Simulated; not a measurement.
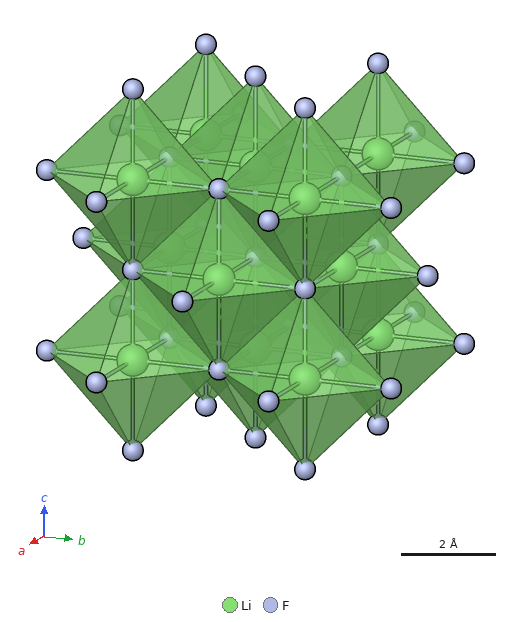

Fig. 1: The input geometry (polyhedral view of the cell 4 times as large as that of the calculation, set on its symmetry axes, seen slightly off an axis; polyhedra are completed across the faces of the cell).

**Phonon calculation, with input and output: LiF**

System: LiF (Fm-3m, 2 atoms in the cell).
Method: DFT, PBEsol, PAW with the program's default frozen-core files, scalar-relativistic; harmonic phonons by finite displacements, no spin polarisation.

The structure derives from an entry of the Crystallography Open Database. It belongs to a series of runs on one base structure; here: zone-centre phonons by PAW.

**Output**
```
Engine: dft, x86_64-unknown-linux-gnu
Pseudopotentials: kind: paw
Pseudopotential: Li, paw, valence charge 3, recommended cutoff 420 eV (normal), Li.paw
Pseudopotential: F, paw, valence charge 7, recommended cutoff 420 eV (normal), F.paw
Functional definition: PBEsol
  exchange = pbesol_x
  correlation = pbesol_c
Crystal: 2 atoms, lattice volume = 16.095 Å³
Basis set: ecut = 420 eV, 331 PW (Γ), exchange–correlation on 40×40×40 points (8 copies of the dense FFT grid, shifted against one another)
Bands: 9, of which v1, the nominal top of the filled ones, is band 5 counted from 1 (4 counted from 0)
Symmetry: 48 space group operations
k-points: 47 of 1000
Non-local potential: Li, projectors of the file, l = 0: 3, l = 1: 2, l = 2: 1
Non-local potential: F, projectors of the file, l = 0: 2, l = 1: 2, l = 2: 1
PAW form: soft (Blöchl's): semilocal exchange-correlation on the pseudo side does not see the compensation charge
PAW frozen core: F, regenerated for the run's functional, and the local potential with it (the file was generated under x = pbe(κ = 0.804, μ = 0.2195149727645171), c = pbe(β = 0.06672455060314922))
PAW one-centre angular grid: Li, 110 points (default); XC on 64 Gauss nodes
PAW one-centre angular grid: F, 110 points (default); XC on 64 Gauss nodes
Initial density: superposition of atomic densities (neutral atoms: chi_scale 0, normalization atom), corrected by the library's trained network
Initial wavefunctions: pseudopotential atomic-orbital guess
Functional: x = pbesol(κ = 0.804, μ = 0.12345679012345678), c = pbesol(β = 0.046)
SCF iter   1: F=—  HF=-1006.564625 eV  |F-HF|=—  |Δ(HF+E_count)|=         —  Δρ=1.42e-2  dr2=1.96e-2  ethr=1.77e-3  ⟨swp⟩=3.9  Hψ=2336  notcnv=0  defer=78
preconditioner: auto → none  [insulator: Δε(μ)=8.902 eV  Ē_g=22.534 eV  n_scr=0 (ndim 8)  ℏωp=26.2 eV  f_vac=0.000  ε∞_Penn≈2.3]
SCF iter   2: F=—  HF=-1006.557272 eV  |F-HF|=—  |Δ(HF+E_count)|=   7.35e-3  Δρ=4.60e-3  dr2=1.52e-3  ethr=1.96e-4  ⟨swp⟩=2.9  Hψ=1076  notcnv=0  defer=89
SCF iter   3: F=—  HF=-1006.556690 eV  |F-HF|=—  |Δ(HF+E_count)|=   5.81e-4  Δρ=7.91e-4  dr2=5.74e-5  ethr=1.52e-5  ⟨swp⟩=2.6  Hψ=681  notcnv=0  defer=92
SCF iter   4: F=—  HF=-1006.556672 eV  |F-HF|=—  |Δ(HF+E_count)|=   1.85e-5  Δρ=2.36e-4  dr2=3.33e-6  ethr=5.74e-7  ⟨swp⟩=2.0  Hψ=679  notcnv=0  defer=49
SCF iter   5: F=—  HF=-1006.556672 eV  |F-HF|=—  |Δ(HF+E_count)|=   4.18e-7  Δρ=3.68e-5  dr2=1.74e-7  ethr=3.33e-8  ⟨swp⟩=2.4  Hψ=606  notcnv=0
SCF iter   6: F=—  HF=-1006.556671 eV  |F-HF|=—  |Δ(HF+E_count)|=   1.00e-6  Δρ=5.40e-6  dr2=3.81e-9  ethr=1.74e-9  ⟨swp⟩=2.4  Hψ=591  notcnv=0
SCF iter   7: F=-1006.556671 eV  HF=-1006.556671 eV  |F-HF|=2.21e-11  |Δ(HF+E_count)|=  4.01e-10  Δρ=5.35e-7  dr2=3.70e-11  ethr=1.00e-12  ⟨swp⟩=3.2  Hψ=1728  notcnv=0
SCF 1 converged in 7 iterations: F = -1006.556671 eV  dr2 = 3.70e-11
  greatest PAW one-centre occupation: 1.000 electrons in one spin orbital (limit 2), on the Li atom at site 0 (counted from 0), in its partial waves of l = 0
Symmetry: 8 space group operations
k-points: 102 of 1000 (time reversal used)
Initial density: handed on by an earlier stage of this run
Initial wavefunctions: those handed on with the density
iter 1 solved again at ethr=9.51e-8 eV; its pass at ethr=3.10e-3 eV (dr2=9.51e-6 eV) is discarded
SCF iter   1: F=—  HF=-1006.556645 eV  |F-HF|=—  |Δ(HF+E_count)|=         —  Δρ=3.56e-4  dr2=9.77e-6  ethr=9.51e-8  ⟨swp⟩=1.8  Hψ=5916  notcnv=0  defer=116
preconditioner: auto → none  [insulator: Δε(μ)=9.050 eV  Ē_g=22.670 eV  n_scr=0 (ndim 8)  ℏωp=26.2 eV  f_vac=0.000  ε∞_Penn≈2.3]
SCF iter   2: F=—  HF=-1006.556665 eV  |F-HF|=—  |Δ(HF+E_count)|=   2.00e-5  Δρ=1.68e-4  dr2=2.02e-6  ethr=9.51e-8  ⟨swp⟩=1.0  Hψ=918  notcnv=0  defer=1
SCF iter   3: F=—  HF=-1006.556667 eV  |F-HF|=—  |Δ(HF+E_count)|=   1.61e-6  Δρ=2.30e-5  dr2=4.60e-8  ethr=2.02e-8  ⟨swp⟩=1.0  Hψ=918  notcnv=0
SCF iter   4: F=—  HF=-1006.556666 eV  |F-HF|=—  |Δ(HF+E_count)|=   9.39e-7  Δρ=8.30e-6  dr2=5.61e-9  ethr=4.60e-10  ⟨swp⟩=2.1  Hψ=1295  notcnv=0
SCF iter   5: F=—  HF=-1006.556666 eV  |F-HF|=—  |Δ(HF+E_count)|=  2.75e-10  Δρ=2.21e-6  dr2=3.66e-10  ethr=5.61e-11  ⟨swp⟩=2.0  Hψ=1286  notcnv=0
SCF iter   6: F=-1006.556666 eV  HF=-1006.556666 eV  |F-HF|=4.55e-13  |Δ(HF+E_count)|=  1.10e-10  Δρ=2.67e-7  dr2=5.06e-12  ethr=1.00e-12  ⟨swp⟩=3.1  Hψ=3664  notcnv=0
SCF 2 converged in 6 iterations: F = -1006.556666 eV  dr2 = 5.06e-12
iter 1 solved again at ethr=1.79e-8 eV; its pass at ethr=3.10e-3 eV (dr2=1.79e-6 eV) is discarded
SCF iter   1: F=—  HF=-1006.556646 eV  |F-HF|=—  |Δ(HF+E_count)|=         —  Δρ=3.09e-4  dr2=2.35e-6  ethr=1.79e-8  ⟨swp⟩=2.0  Hψ=6219  notcnv=0  defer=111
preconditioner: auto → none  [insulator: Δε(μ)=9.049 eV  Ē_g=22.670 eV  n_scr=0 (ndim 8)  ℏωp=26.2 eV  f_vac=0.000  ε∞_Penn≈2.3]
SCF iter   2: F=—  HF=-1006.556666 eV  |F-HF|=—  |Δ(HF+E_count)|=   1.96e-5  Δρ=1.50e-4  dr2=5.70e-7  ethr=1.79e-8  ⟨swp⟩=2.0  Hψ=1428  notcnv=0  defer=1
SCF iter   3: F=—  HF=-1006.556666 eV  |F-HF|=—  |Δ(HF+E_count)|=   5.90e-7  Δρ=2.55e-5  dr2=5.73e-8  ethr=5.70e-9  ⟨swp⟩=2.0  Hψ=1224  notcnv=0
SCF iter   4: F=—  HF=-1006.556666 eV  |F-HF|=—  |Δ(HF+E_count)|=   1.47e-8  Δρ=7.23e-6  dr2=4.21e-9  ethr=5.73e-10  ⟨swp⟩=2.2  Hψ=1279  notcnv=0
SCF iter   5: F=—  HF=-1006.556666 eV  |F-HF|=—  |Δ(HF+E_count)|=  9.24e-10  Δρ=1.46e-6  dr2=1.50e-10  ethr=4.21e-11  ⟨swp⟩=2.3  Hψ=1291  notcnv=0
SCF iter   6: F=-1006.556666 eV  HF=-1006.556666 eV  |F-HF|=2.27e-13  |Δ(HF+E_count)|=  2.18e-11  Δρ=1.28e-7  dr2=7.28e-13  ethr=1.00e-12  ⟨swp⟩=3.3  Hψ=3603  notcnv=0
SCF 3 converged in 6 iterations: F = -1006.556666 eV  dr2 = 7.28e-13
SCF converged after 7 iterations
Free energy (F): -1006.556671 eV
Harris-Foulkes:  -1006.556671 eV  (|F-HF|=2.21e-11)
Internal energy: -1006.556671 eV  (E = F + TS)
E sigma→0 (E₀):  -1006.556671 eV
Fermi energy:    1.024019 eV
--- Per-component energies (eV) ---
  E_band       = -116.088747
  E_kinetic    = 229.976901
  E_local      = -634.858408  (includes V_loc(G=0)·N_el)
  E_nonlocal   = 40.836430
  E_hartree    = 221.191503
  E_xc         = -90.338000
  E_vxc        = -116.639081  (∫ρ·V_xc dr)
  E_paw        = -213.489061  (= ΣΔE_a)
  E_vpaw       = -77.789876  (= ΣTr[D̂ρ^β])
  E_aug_tail   = 0.002111  (compensation charges beyond the density's cutoff)
  E_ewald      = -559.920589
  E_core_change = 0.042443  (= ΣΔE_core)
  E_smearing   = -0.000000  (= −TS)
  E_closure    = 0.000000  (closes the sum)
  Σ components = -1006.556671   (vs F -1006.556671, Δ=0.00e0)
--- Forces (eV/Å), atoms counted from 1 ---
  atom   1  Li    -0.00000000     0.00000000     0.00000000
  atom   2  F     -0.00000000    -0.00000000     0.00000000
  max |Σ_I F_I| component: 1.25e-29 eV/Å
--- Band table (eV; the first three rows and the last of 47) ---
  k-point 0: bands = ["-39.1528", "-18.8754", "1.0240", "1.0240", "1.0240", "10.0736", "25.0878", "25.0878", "25.0878"]
  k-point 1: bands = ["-39.1443", "-18.8212", "0.7546", "0.9217", "0.9217", "10.4888", "23.0847", "23.1707", "23.1707"]
  k-point 2: bands = ["-39.1223", "-18.6653", "0.0193", "0.6578", "0.6578", "11.6401", "20.5978", "21.6204", "21.9931"]
  k-point 46: bands = ["-39.0686", "-18.1979", "-1.1914", "-0.9758", "0.2739", "15.3060", "16.1231", "19.0451", "20.3336"]
--- Phonons: 2 displaced members + reference (amplitude 0.0025 Å, Σ member SCF iterations 12) ---
  symmetry images taken by strict's conditions (phonons.symmetry_images: auto; settled by no image being taken that strict refuses)
  ASR residual: 8.705e-4 → 0.000e0 eV/Å²; symmetrization residual: 2.784e-4 eV/Å²
  largest component of a force at the reference: 1.3e-29 eV/Å
  ASR residual per site (eV/Å²): 8.70e-4 3.35e-4
  Γ frequencies (cm⁻¹): 0.00 0.00 0.00 299.45 299.45 299.45
  density of states and harmonic sums: on the 26×26×30 q-mesh, interpolated from the force constants of a 1×1×1 supercell (no non-analytic term)
  largest difference from the sums on the solved wave vectors: F 4.59e-1 eV, S 7.17e-4 and C_V 2.58e-4 eV/K
  zero-point energy: 0.074659 eV/cell   skipped modes (ω ≤ 0): 3   left out of the sums: 2.47e-5 of the cell's modes: C_V's classical limit lies that fraction below 3 k_B per atom; for a crystal, a wire or a layer, F and S can be off by more, and a phonons.interpolated_qmesh denser along its periods is the remedy for the sampling
```

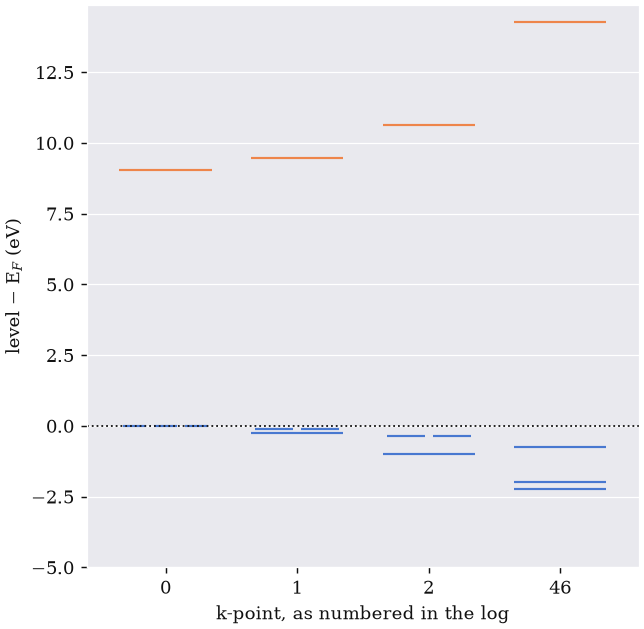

Fig. 2: Kohn–Sham levels near the Fermi level (dotted) at the few k-points that the log prints; levels within 0.02 eV of each other stand side by side. Among these points the highest filled and lowest empty levels are 9.05 eV apart, which is the gap on the mesh.

This output came from the following input.

**The input**
```yaml
crystal:
  lattice:
    - [2.00396129248, 2.00396129248, 0.0]
    - [-2.00396129248, 2.00396129248, 0.0]
    - [0.0, 2.00396129248, 2.00396129248]
  atoms:
    - { symbol: Li, position: [0.0, 0.0, 0.0] }
    - { symbol: F, position: [0.5, 0.5, 0.0] }
kpoints:
  mp_grid: { grid: [10, 10, 10] }
scf:
  occupations: { method: fixed }
hamiltonian:
  xc: pbesol
  pseudopotentials: { kind: paw }
phonons:
  supercell: [1, 1, 1]
```

Command:
```bash
dft run input.yaml --threads 1 --pin off --max-ram 3072MiB --backend cpu --events-out ev --progress --plain --runs-dir out
```

**Key numbers**

```json
{"quantity": "outcome", "value": "converged"}
{"quantity": "space group (tolerance 0.01 Å)", "value": "Fm-3m (225)"}
{"quantity": "electrons treated", "value": "10"}
{"quantity": "free energy", "value": "−1006.5567 eV"}
{"quantity": "Fermi energy", "value": "1.024 eV"}
{"quantity": "gap on the k-point mesh", "value": "9.05 eV"}
{"quantity": "largest force (length of the vector)", "value": "under 0.001 eV/Å"}
{"quantity": "hardware", "value": "1 thread of Intel Xeon (Sapphire Rapids), 64 GiB of memory available, shared host"}
{"quantity": "wall time", "value": "3.4 s"}
{"quantity": "peak memory", "value": "0.33 GiB"}
```
